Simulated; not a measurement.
# Preparing AlGaN2 (P3m1) as a host crystal

Before any defect goes in: AlGaN2 (P3m1) at rest, and how it screens a charge.

Main program and level: unnamed code; plane-wave PAW DFT, PBEsol; relaxation of the host's cell and atoms; PAW set soft_1, in the first sound run; inputs show where later runs differ.

### 1. The starting structure

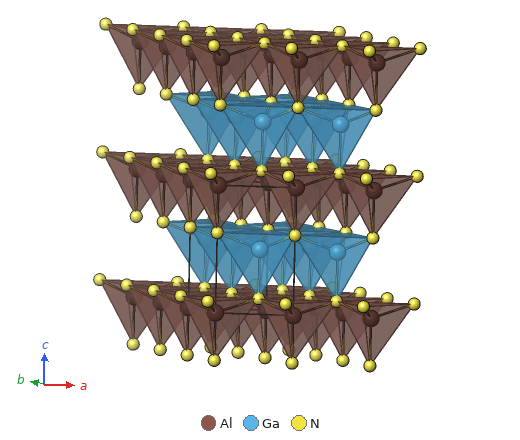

The starting structure, seen slightly off an axis (aluminium brown, gallium blue, nitrogen yellow). 2×3×2 cells are drawn. Some periodic images of atoms are drawn too.

### 2. Host cell relaxation

Lattice and positions are set free, within the symmetry that the program keeps.

File cell/input.yaml:

```yaml
crystal:
  lattice:
    - [3.1452826, 0.0, 0.0]
    - [-1.5726413, 2.7238947, 0.0]
    - [0.0, 0.0, 5.0968937]
  atoms:
    - { symbol: Al, position: [0.0, 0.0, 0.99926377] }
    - { symbol: Ga, position: [0.66666667, 0.33333333, 0.49717421] }
    - { symbol: "N", position: [0.66666667, 0.33333333, 0.11180364] }
    - { symbol: "N", position: [0.0, 0.0, 0.62815839] }
basis:
  ecutwfc: 420
  xc_grid: 2
hamiltonian:
  xc: pbesol
  pseudopotentials: { kind: paw, paw: { folder: soft_1 }, xc_functional: pbe }
kpoints:
  mp_grid: { grid: [10, 10, 6] }
scf:
  occupations: { method: fixed }
  max_iter: 100
relax:
  f_tol: 0.005
  max_steps: 60
  cell: {}
output:
  forces: true
  stress: true
checkpoint:
  write: "../cell.run"
  compress: false
  write_wavefunctions: false
  write_every: 100000
```

On the command line:

```bash
> dft run input.yaml --threads 4 --pin off --max-ram 15073MiB --backend cpu --events-out ev --progress --plain --runs-dir out
```

Numbers of over 12 decimals in the logs are rounded to 6 here.

Log:

```text
[... repeated set-up lines and file paths are left out, and long positions are rounded to six places ...]
Engine: dft, x86_64-unknown-linux-gnu
Pseudopotentials: kind: paw
Pseudopotential: Al, paw, valence charge 3, recommended cutoff 420 eV (normal), soft_1/Al.paw
Pseudopotential: Ga, paw, valence charge 13, recommended cutoff 420 eV (normal), soft_1/Ga.paw
Pseudopotential: N, paw, valence charge 5, recommended cutoff 420 eV (normal), soft_1/N.paw
Functional definition: PBEsol
  exchange = pbesol_x
  correlation = pbesol_c
Crystal: 4 atoms, lattice volume = 43.667 Å³
Basis set: ecut = 420 eV, 845 PW (Γ), exchange–correlation on 48×48×72 points (8 copies of the dense FFT grid, shifted against one another)
Bands: 17, of which v1, the nominal top of the filled ones, is band 13 counted from 1 (12 counted from 0)
Symmetry: 6 space group operations
Space group: P3m1 (ITA 156), of the structure as read, at distance tolerance 3.5e-5 Å
k-points: 72 of 600 (time reversal used)
Non-local potential: Al, projectors of the file, l = 0: 2, l = 1: 2, l = 2: 1
Non-local potential: Ga, projectors of the file, l = 0: 2, l = 1: 2, l = 2: 3, l = 3: 1
Non-local potential: N, projectors of the file, l = 0: 2, l = 1: 2, l = 2: 1
PAW form: soft (Blöchl's): semilocal exchange-correlation on the pseudo side does not see the compensation charge
PAW frozen core: Al, regenerated for the run's functional, and the local potential with it (the file was generated under x = pbe(κ = 0.804, μ = 0.219515), c = pbe(β = 0.066725))
PAW frozen core: Ga, regenerated for the run's functional, and the local potential with it (the file was generated under x = pbe(κ = 0.804, μ = 0.219515), c = pbe(β = 0.066725))
PAW frozen core: N, regenerated for the run's functional, and the local potential with it (the file was generated under x = pbe(κ = 0.804, μ = 0.219515), c = pbe(β = 0.066725))
PAW one-centre angular grid: Al, 110 points (default); XC on 64 Gauss nodes
PAW one-centre angular grid: Ga, 590 points (default); XC on 64 Gauss nodes
PAW one-centre angular grid: N, 110 points (default); XC on 64 Gauss nodes
Initial density: superposition of atomic densities (chi_scale 0.1, normalization cell, long waves kept (reshape's long-wave potential 0.13 eV rms))
Initial wavefunctions: pseudopotential atomic-orbital guess
Functional: x = pbesol(κ = 0.804, μ = 0.123457), c = pbesol(β = 0.046)
SCF iter   1: F=—  HF=-5030.640752 eV  |F-HF|=—  |Δ(HF+E_count)|=         —  Δρ=1.19e-1  dr2=6.02e0  ethr=3.10e-3  ⟨swp⟩=4.2  Hψ=5057  notcnv=0  defer=62
preconditioner: auto → none  [insulator: Δε(μ)=3.792 eV  Ē_g=16.421 eV  n_scr=10 (ndim 8)  ℏωp=28.7 eV  f_vac=0.000  ε∞_Penn≈4.0]
SCF iter   2: F=—  HF=-5029.084124 eV  |F-HF|=—  |Δ(HF+E_count)|=    1.56e0  Δρ=6.33e-2  dr2=1.02e0  ethr=3.10e-3  ⟨swp⟩=2.9  Hψ=3140  notcnv=0  defer=138
SCF iter   3: F=—  HF=-5028.809644 eV  |F-HF|=—  |Δ(HF+E_count)|=   2.74e-1  Δρ=2.07e-2  dr2=9.84e-2  ethr=3.10e-3  ⟨swp⟩=2.1  Hψ=2107  notcnv=0  defer=115
SCF iter   4: F=—  HF=-5028.789200 eV  |F-HF|=—  |Δ(HF+E_count)|=   2.04e-2  Δρ=6.77e-3  dr2=1.69e-2  ethr=3.78e-4  ⟨swp⟩=2.0  Hψ=2430  notcnv=0  defer=143
SCF iter   5: F=—  HF=-5028.781630 eV  |F-HF|=—  |Δ(HF+E_count)|=   7.57e-3  Δρ=7.12e-4  dr2=9.72e-5  ethr=6.49e-5  ⟨swp⟩=2.0  Hψ=2266  notcnv=0  defer=144
SCF iter   6: F=—  HF=-5028.781697 eV  |F-HF|=—  |Δ(HF+E_count)|=   6.66e-5  Δρ=4.17e-4  dr2=7.89e-5  ethr=3.74e-7  ⟨swp⟩=2.0  Hψ=2205  notcnv=0  defer=144
SCF iter   7: F=—  HF=-5028.781641 eV  |F-HF|=—  |Δ(HF+E_count)|=   5.54e-5  Δρ=1.56e-4  dr2=1.04e-5  ethr=3.03e-7  ⟨swp⟩=3.0  Hψ=2160  notcnv=0  defer=144
SCF iter   8: F=—  HF=-5028.781639 eV  |F-HF|=—  |Δ(HF+E_count)|=   1.85e-6  Δρ=4.20e-5  dr2=7.05e-7  ethr=4.00e-8  ⟨swp⟩=2.0  Hψ=1635  notcnv=0  defer=144
SCF iter   9: F=-5028.781639 eV  HF=-5028.781639 eV  |F-HF|=9.70e-9  |Δ(HF+E_count)|=   1.24e-7  Δρ=1.19e-5  dr2=2.82e-8  ethr=3.85e-10  ⟨swp⟩=4.0  Hψ=4281  notcnv=0
SCF 1 converged in 9 iterations: F = -5028.781639 eV  dr2 = 2.82e-8
  greatest PAW one-centre occupation: 0.996 electrons in one spin orbital (limit 2), on the Ga atom at site 1 (counted from 0), in its partial waves of l = 2
relax step   1: F+E_penalty+E_count = -5028.78163915 eV  Δ(F+E_penalty+E_count) = +0.000e0 eV  max|allowed force component| = 1.330e-1 eV/Å  Δτ_max = 0.0000 Å  P = +0.148 GPa  Ω = 43.667 Å³  (9 SCF iters, dr2 threshold 1.00e-7 eV, accepted)
[... the SCF cycles and remarks between the steps are left out from here to the last step ...]
relax step   2: F+E_penalty+E_count = -5028.78204791 eV  Δ(F+E_penalty+E_count) = -4.088e-4 eV  max|allowed force component| = 6.362e-2 eV/Å  Δτ_max = 0.0029 Å  P = +0.087 GPa  Ω = 43.681 Å³  energy of the carried Pulay correction = -2.440e-5 eV  (5 SCF iters, dr2 threshold 4.00e-7 eV, accepted)
relax step   3: F+E_penalty+E_count = -5028.78214072 eV  Δ(F+E_penalty+E_count) = -9.281e-5 eV  max|allowed force component| = 5.870e-3 eV/Å  Δτ_max = 0.0023 Å  P = +0.001 GPa  Ω = 43.699 Å³  energy of the carried Pulay correction = -5.868e-5 eV  (5 SCF iters, dr2 threshold 2.53e-7 eV, accepted)
relax step   4: F+E_penalty+E_count = -5028.78214119 eV  Δ(F+E_penalty+E_count) = -4.676e-7 eV  max|allowed force component| = 2.640e-3 eV/Å  Δτ_max = 0.0002 Å  P = -0.001 GPa  Ω = 43.700 Å³  energy of the carried Pulay correction = -5.939e-5 eV  (4 SCF iters, dr2 threshold 2.15e-9 eV, accepted)
Initial wavefunctions: pseudopotential atomic-orbital guess (no wavefunctions were taken with the density)
iter 1 solved again at ethr=6.32e-8 eV; its pass at ethr=3.10e-3 eV (dr2=1.64e-5 eV) is discarded
SCF iter   1: F=—  HF=-5028.782227 eV  |F-HF|=—  |Δ(HF+E_count)|=         —  Δρ=3.92e-6  dr2=1.77e-9  ethr=6.32e-8  ⟨swp⟩=3.0  Hψ=8762  notcnv=0  defer=143
eigensolver tolerance schedule: the retry pair's looser diagonalisation over-reported the residual by 9269.24 of it (diagonalisation noise at 0.23 of the residual, at the tolerance the schedule requests for it); [...]
SCF iter   2: F=—  HF=-5028.782183 eV  |F-HF|=—  |Δ(HF+E_count)|=   4.43e-5  Δρ=2.04e-6  dr2=4.68e-10  ethr=6.82e-12  ⟨swp⟩=3.0  Hψ=2470  notcnv=0  defer=8
SCF iter   3: F=—  HF=-5028.782183 eV  |F-HF|=—  |Δ(HF+E_count)|=  3.48e-10  Δρ=1.00e-6  dr2=1.17e-10  ethr=1.80e-12  ⟨swp⟩=2.1  Hψ=1571  notcnv=0  defer=8
SCF iter   4: F=—  HF=-5028.782183 eV  |F-HF|=—  |Δ(HF+E_count)|=  1.65e-10  Δρ=5.48e-7  dr2=1.65e-10  ethr=1.00e-12  ⟨swp⟩=4.6  Hψ=4356  notcnv=0
SCF iter   5: F=-5028.782183 eV  HF=-5028.782183 eV  |F-HF|=1.82e-12  |Δ(HF+E_count)|=  4.18e-11  Δρ=7.35e-8  dr2=1.25e-12  ethr=1.00e-12  ⟨swp⟩=3.0  Hψ=4516  notcnv=0
SCF 5 converged in 5 iterations: F = -5028.782183 eV  dr2 = 1.25e-12
relax step   5: F+E_penalty+E_count = -5028.78218269 eV  Δ(F+E_penalty+E_count) = -4.150e-5 eV  max|allowed force component| = 2.637e-3 eV/Å  Δτ_max = 0.0000 Å  P = +0.002 GPa  Ω = 43.700 Å³  stress off target by 1.35e-2 GPa  SCF on the basis re-selected at this cell (its energy is not comparable with the rows above)  (5 SCF iters)
basis re-selected at this cell: Δ(F+E_penalty+E_count) = -4.150e-5 eV, ΔP = +0.003 GPa vs the last step (what re-selecting the basis moved, of the pressure what is left beyond the Pulay correction that the steps carried, after the strain that the cell walked [...]
SCF converged after 5 iterations
Free energy (F): -5028.782183 eV
Harris-Foulkes:  -5028.782183 eV  (|F-HF|=1.82e-12)
Internal energy: -5028.782183 eV  (E = F + TS)
E sigma→0 (E₀):  -5028.782183 eV
Fermi energy:    8.405210 eV
--- Per-component energies (eV) ---
  E_band       = -1.149647
  E_kinetic    = 396.399115
  E_local      = -2011.158936  (includes V_loc(G=0)·N_el)
  E_nonlocal   = -8.888559
  E_hartree    = 1159.957572
  E_xc         = -219.302220
  E_vxc        = -237.172175  (∫ρ·V_xc dr)
  E_paw        = -2660.624401  (= ΣΔE_a)
  E_vpaw       = -460.245796  (= ΣTr[D̂ρ^β])
  E_aug_tail   = 0.001562  (compensation charges beyond the density's cutoff)
  E_ewald      = -1686.104632
  E_core_change = 0.938316  (= ΣΔE_core)
  E_smearing   = -0.000000  (= −TS)
  E_closure    = -0.000000  (closes the sum)
  Σ components = -5028.782183   (vs F -5028.782183, Δ=0.00e0)
--- Forces (eV/Å), atoms counted from 1 ---
  atom   1  Al     0.00000000    -0.00000000     0.00197572
  atom   2  Ga     0.00000000    -0.00000000     0.00221865
  atom   3  N      0.00000000     0.00000000    -0.00263637
  atom   4  N      0.00000000    -0.00000000    -0.00155430
  max |Σ_I F_I| component: 3.70e-6 eV/Å
--- Stress (GPa, compression-positive) ---
       -0.003423       0.000000      -0.000000
        0.000000      -0.003423       0.000000
        0.000000       0.000000       0.013475
  P = ⅓ Tr σ = 0.0022 GPa (0.022 kbar)
--- Relaxed structure (4 steps of the walk, 4 accepted, 1 SCFs on fresh bases) ---
  F+E_penalty+E_count = -5028.78218269 eV   max|allowed force component| = 2.637e-3 eV/Å   (the final SCF, on the basis selected at the relaxed cell)
  cell:  # Å, volume = 43.6998 Å³
    - [3.146606, 0, 0]
    - [-1.573303, 2.725041, 0]
    - [0, 0, 5.096408]
  atoms:
    - { symbol: Al, position: [-9.242766424097583e-18, -1.8485532641400013e-17, 0.999526] }
    - { symbol: Ga, position: [0.666667, 0.333333, 0.497206] }
    - { symbol: N, position: [0.666667, 0.333333, 0.112536] }
    - { symbol: N, position: [-9.287406871515223e-18, -1.8574813536235296e-17, 0.627132] }
```

Elapsed: 5 s, on 4 threads of Intel Xeon Platinum 8375C at 2.90GHz (Ice Lake), shared host; peak memory 0.46 GiB.

Step by step:

```csv
step,energy less that of the first step (eV),largest force component (eV/Å),pressure (GPa),volume (Å³)
1,0.0000,0.1330,0.15,43.67
2,-0.0004,0.0636,0.09,43.68
3,-0.0005,0.0059,0.00,43.70
4,-0.0005,0.0026,0.00,43.70
5*,-0.0005,0.0026,0.00,43.70
```

Relaxation steps marked * repeat the geometry before them on a plane-wave basis chosen anew for their cell, so energy and pressure can jump there.

Forces are held to the 6 operations that the run works with; a distortion that breaks them can't arise in this run.

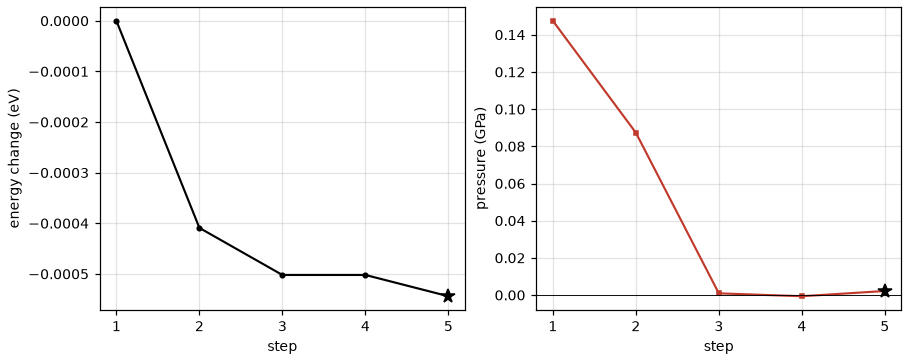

Energy and pressure along the relaxation. Stars mark steps on a basis chosen anew.

```csv
"conventional cell, symmetrised",before,after,change
a (Å),3.145,3.147,+0.0 %
b (Å),3.145,3.147,+0.0 %
c (Å),5.097,5.096,-0.0 %
volume (Å³/atom),10.92,10.92,+0.1 %
```

Final coordinates:

```
Al Ga N
1.0
     3.14661    0.00000    0.00000
    -1.57330    2.72504    0.00000
     0.00000    0.00000    5.09641
Al Ga N
1 1 2
Direct
  0.00000 0.00000 0.99953
  0.66667 0.33333 0.49721
  0.66667 0.33333 0.11254
  0.00000 0.00000 0.62713
```

This step gave:

| Property | Result |
| --- | --- |
| pressure | 0.002209 GPa |

### 3. Dielectric tensors of the host

The response to a uniform electric field gives the electronic dielectric tensor.

This step: plane-wave PAW DFPT, PBEsol; dielectric tensors, Born charges and zone-centre modes of the host; PAW set soft_1.

File eps/input.yaml:

```yaml
crystal:
  lattice:
    - [3.1466060254, 0.0, 0.0]
    - [-1.5733030127, 2.7250407537, 0.0]
    - [0.0, 0.0, 5.0964076947]
  atoms:
    - { symbol: Al, position: [0.0, 0.0, 0.9995263695] }
    - { symbol: Ga, position: [0.6666666667, 0.3333333333, 0.4972055578] }
    - { symbol: "N", position: [0.6666666667, 0.3333333333, 0.1125363941] }
    - { symbol: "N", position: [0.0, 0.0, 0.6271316886] }
basis:
  ecutwfc: 420
hamiltonian:
  xc: pbesol
  pseudopotentials: { kind: paw, paw: { folder: soft_1 }, xc_functional: pbe }
kpoints:
  mp_grid: { grid: [9, 9, 5] }
scf:
  occupations: { method: fixed }
  max_iter: 100
phonons:
  method: dfpt
  dielectric: true
  rigid_motions: translations
```

Log:

```text
[...]
Crystal: 4 atoms, lattice volume = 43.700 Å³
Basis set: ecut = 420 eV, 845 PW (Γ), exchange–correlation on 48×48×72 points (8 copies of the dense FFT grid, shifted against one another)
Bands: 17, of which v1, the nominal top of the filled ones, is band 13 counted from 1 (12 counted from 0)
Symmetry: 6 space group operations
k-points: 115 of 405 (irreducible under 2 space group operations, time reversal used)
[...]
SCF iter   1: F=—  HF=-5030.639811 eV  |F-HF|=—  |Δ(HF+E_count)|=         —  Δρ=1.19e-1  dr2=6.02e0  ethr=3.10e-3  ⟨swp⟩=4.2  Hψ=8117  notcnv=0  defer=102
[...]
SCF iter  11: F=-5028.782132 eV  HF=-5028.782132 eV  |F-HF|=8.19e-12  |Δ(HF+E_count)|=  1.13e-10  Δρ=2.55e-7  dr2=2.62e-11  ethr=1.00e-12  ⟨swp⟩=6.2  Hψ=10771  notcnv=0
SCF 1 converged in 11 iterations: F = -5028.782132 eV  dr2 = 2.62e-11
[...]
NSCF: frozen V_eff on 6 k-points
DFPT response loops at Γ: preconditioner auto → Resta (q_TF=auto, 2.502 Å⁻¹)  ε∞=4.6 (no band partly filled); β = 1.00, the filter's whole step (`scf.mixing.beta` (0.50) is not read by the response loops at its default; [...]
── the response to a field inside a basis, on 10×10×6 k-points: an SCF that follows is theirs, and a resumed run solves both again ──
Bands: 14, of which v1, the nominal top of the filled ones, is band 13 counted from 1 (12 counted from 0)
k-points: 165 of 600 (irreducible under 2 space group operations, time reversal used)
[...]
Eigensolver: Dense (165 Hₖ)
SCF iter   1: F=—  HF=-5028.781595 eV  |F-HF|=—  |Δ(HF+E_count)|=         —  Δρ=2.97e-4  dr2=9.63e-6  ethr=1.00e-1
[...]
SCF iter   4: F=-5028.781596 eV  HF=-5028.781596 eV  |F-HF|=1.86e-8  |Δ(HF+E_count)|=   1.01e-6  Δρ=9.02e-6  dr2=3.13e-8  ethr=6.23e-9
SCF 1 converged in 4 iterations: F = -5028.781596 eV  dr2 = 3.13e-8
[...]
WARN: field response: ε∞ stands inside a basis, on 10×10×6 points; [...]
SCF converged after 11 iterations
Free energy (F): -5028.782132 eV
[...]
Internal energy: -5028.782132 eV  (E = F + TS)
E sigma→0 (E₀):  -5028.782132 eV
Fermi energy:    8.405285 eV
[...]
--- Band table (eV; the first three rows and the last of 115) ---
[...]
[... further k-points left out ...]
--- Phonons (Γ-DFPT): 8 representative perturbations + reference, on 115 of 405 k-points (Σ response iterations 24) ---
  k mesh reduced under 2 symmetry operations, with k and −k counted as one. Each operation leaves every solved perturbation unchanged. A smaller set is not considered because the run solves the response to a homogeneous field
  ASR residual: 2.100e-4 → 0.000e0 eV/Å²; symmetrization residual: 1.187e-4 eV/Å²
  ASR residual per site (eV/Å²): 1.81e-5 1.89e-4 1.86e-4 2.10e-4
  Γ frequencies (cm⁻¹): 0.00 0.00 0.00 181.16 181.16 414.28 561.92 561.92 589.59 637.28 637.28 698.18
  ε∞ (high-frequency dielectric tensor):
        5.107981    -0.000000     0.000000
        0.000000     5.107981     0.000000
        0.000000     0.000000     5.278224
  ε⁰ (static dielectric tensor: ions relaxed, cell fixed):
        9.105001     0.000000    -0.000000
        0.000000     9.105001    -0.000000
       -0.000000    -0.000000    10.267788
  ε⁰ − ε∞ (ionic part):
        3.997021     0.000000    -0.000000
        0.000000     3.997021    -0.000000
       -0.000000    -0.000000     4.989564
  softest optical mode at Γ: 181.16 cm⁻¹; the repairs (sum rule, projections) moved no ω² at Γ by more than (5.63 cm⁻¹)²
  Born effective charges Z* (e; rows j = field, columns β = displacement):
    site 0:
         2.50921    0.00000    0.00000
         0.00000    2.50921   -0.00000
         0.00000    0.00000    2.82861
    site 1:
         2.61392    0.00000    0.00000
         0.00000    2.61392   -0.00000
         0.00000    0.00000    2.58540
    site 2:
        -2.47199   -0.00000    0.00000
        -0.00000   -2.47199   -0.00000
        -0.00000    0.00000   -2.72629
    site 3:
        -2.65115    0.00000    0.00000
         0.00000   -2.65115    0.00000
         0.00000   -0.00000   -2.68772
  Z* charge neutrality: 2.556e-3 e pre-enforcement
  solved inside a basis spanned on kpoints, on 10×10×6 k-points, its susceptibility summed on 14×14×8: ε∞ is read to err by 1.6e-2, Z* by 1.5e-2 e (field_mesh: kpoints solves on kpoints); Z* is corrected for what the basis lacks
  optical modes at Γ without the LO–TO term, one row a degenerate level:
      ω (cm⁻¹)  modes    IR ((D/Å)²/amu)
        181.16      2             0.0382
        414.28      1             2.6059
        561.92      2            26.2461
        589.59      1            29.4424
        637.28      2            32.2878
        698.18      1             1.1454
  optical modes at Γ + LO–TO along q̂ = [1.0000, 0.0000, 0.0000]:
      ω (cm⁻¹)  modes    IR ((D/Å)²/amu)
        181.16      1             0.0191
        181.43      1             0.0055
        414.28      1             2.6059
        561.92      1            13.1230
        589.59      1            29.4424
        591.14      1             0.6605
        637.28      1            16.1439
        698.18      1             1.1454
        807.56      1            28.6200
  optical modes at Γ + LO–TO along q̂ = [0.0000, 1.0000, 0.0000]:
      ω (cm⁻¹)  modes    IR ((D/Å)²/amu)
        181.16      1             0.0191
        181.43      1             0.0055
        414.28      1             2.6059
        561.92      1            13.1230
        589.59      1            29.4424
        591.14      1             0.6605
        637.28      1            16.1439
        698.18      1             1.1454
        807.56      1            28.6200
  optical modes at Γ + LO–TO along q̂ = [0.0000, 0.0000, 1.0000]:
      ω (cm⁻¹)  modes    IR ((D/Å)²/amu)
        181.16      2             0.0382
        425.06      1             0.3549
        561.92      2            26.2461
        637.28      2            32.2878
        691.62      1             0.7535
        809.09      1            32.0852
```

Wall time 36 s (4 threads); peak memory 0.98 GiB.

Electronic dielectric tensor:

```
5.11 0.00 0.00
0.00 5.11 0.00
0.00 0.00 5.28
```

Static dielectric tensor:

```
 9.11  0.00  0.00
 0.00  9.11  0.00
 0.00  0.00 10.27
```

The principal values of the electronic dielectric tensor are 5.11, 5.11 and 5.28. The principal values of the static dielectric tensor are 9.11, 9.11 and 10.27.

### 4. Primitive cell on a dense mesh

A dense mesh gives the host's converged energy, against which the supercell's sampling is tested.

This step: plane-wave PAW DFT, PBEsol; single point of the host's primitive cell on a dense mesh; PAW set soft_1.

dense/input.yaml, as its differences from eps/input.yaml of step 3:

```diff
@@ -12,2 +12,3 @@
   ecutwfc: 420
+  xc_grid: 2
 hamiltonian:
@@ -16,9 +17,5 @@
 kpoints:
-  mp_grid: { grid: [9, 9, 5] }
+  mp_grid: { grid: [10, 10, 6] }
 scf:
-  occupations: { method: fixed }
-  max_iter: 100
-phonons:
-  method: dfpt
-  dielectric: true
-  rigid_motions: translations
+  occupations: { method: fermi_dirac, width: 0.01 }
+  max_iter: 80
```

Log:

```text
[...]
Crystal: 4 atoms, lattice volume = 43.700 Å³
Basis set: ecut = 420 eV, 845 PW (Γ), exchange–correlation on 48×48×72 points (8 copies of the dense FFT grid, shifted against one another)
Bands: 17, of which v1, the nominal top of the filled ones, is band 13 counted from 1 (12 counted from 0)
Symmetry: 6 space group operations
[...]
k-points: 72 of 600 (time reversal used)
[...]
SCF iter   1: F=—  HF=-5030.639751 eV  |F-HF|=—  |Δ(HF+E_count)|=         —  Δρ=1.19e-1  dr2=6.02e0  ethr=3.10e-3  ⟨swp⟩=5.4  Hψ=6043  notcnv=0
[...]
SCF iter   8: F=-5028.782183 eV  HF=-5028.782183 eV  |F-HF|=3.09e-9  |Δ(HF+E_count)|=   9.58e-8  Δρ=4.51e-6  dr2=8.02e-9  ethr=3.85e-10  ⟨swp⟩=2.9  Hψ=2953  notcnv=0
SCF 1 converged in 8 iterations: F = -5028.782183 eV  dr2 = 8.02e-9
[...]
SCF converged after 8 iterations
Free energy (F): -5028.782183 eV
[...]
Internal energy: -5028.782183 eV  (E = F + TS)
E sigma→0 (E₀):  -5028.782183 eV
Fermi energy:    9.817965 eV
[...]
```

Elapsed: 1.1 s, on 4 threads; peak memory 0.43 GiB; 3.8 s of CPU time.

[end of part 1 of 2]

[Logs are printed without paths, hosts, clocks, repeated set-up lines and the standing remarks that a program may print on its own settings, such as how far it seeks lower states.]

[Hosts, paths, dates, database ids (printed as entryN), source tags and the programs' standing remarks are cut or masked in the printed files.]

[Runs of the host that timed out are not shown.]

[For some hosts the program warned that the k-mesh of the response run may be too coarse for force constants and the static dielectric constant; such warnings are not always shown.]
